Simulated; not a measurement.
# Structure of Na₃SbO₃

Na₃SbO₃, cubic, space group I4̄3m (No. 217), a = 9.475 Å. This is the relaxed structure, by PBEsol.

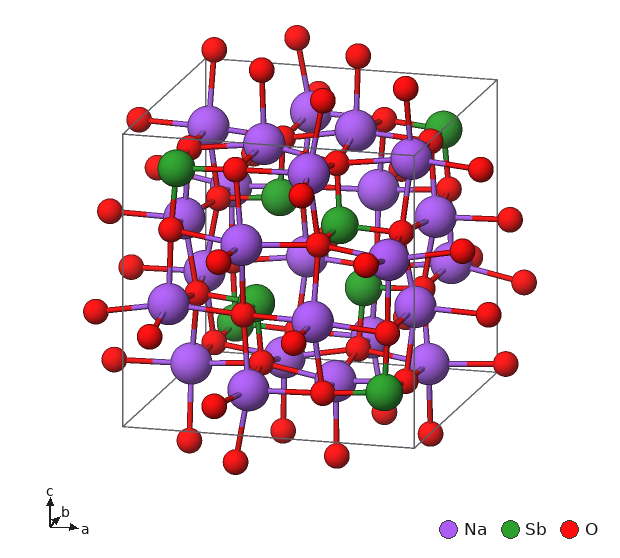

The frame is the conventional cell. Atoms beyond the cell are drawn where they complete the neighbours of those inside.

## Read from the plot

1. By how many O atoms is Na surrounded, and in which shape?
2. How many O atoms surround each Sb, and how far away?

## Answers

1. Five O, at the corners of a square pyramid, 2.38–2.42 Å away.
2. Three O, 1.97 Å away.

Whether Na₃SbO₃ takes this structure at room conditions isn't tested here.

Run time: 4.3 min on 4 threads of Arm Neoverse N1, overloaded host (cell relaxation, PBEsol, Na3SbO3, 28 atoms, k-mesh 4×4×4, cutoff 420 eV).
